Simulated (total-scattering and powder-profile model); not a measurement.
# A simulated diffractometer scan of Zn₃P₂

Zn₃P₂, tetragonal, space group P4₂/nmc (No. 137); a = 8.079 Å and c = 11.397 Å. The scan is simulated, not measured: kinematic lines for Cu Kα₁ radiation, an instrument's peak width, crystallites of 100 nm, a background and counting noise; each point is the mean of three steps.

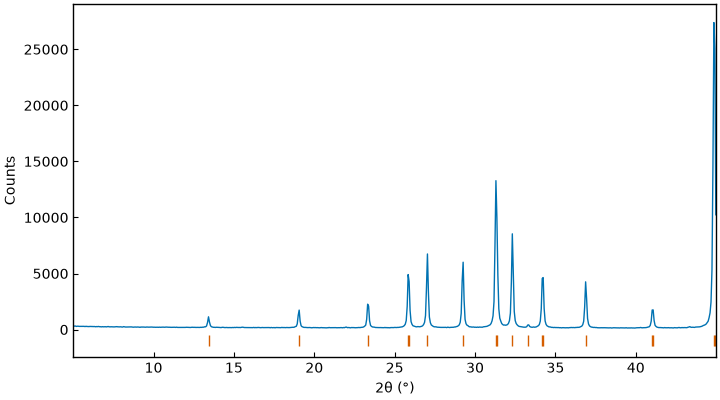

The ticks mark the lines that reach 0.4 % of the strongest. Of the 16 that reach 3 % of the strongest, 12 form maxima of their own and four merge with neighbours. The highest peak, at 44.89°, is made mainly by two lines that merge: (224) and (400).
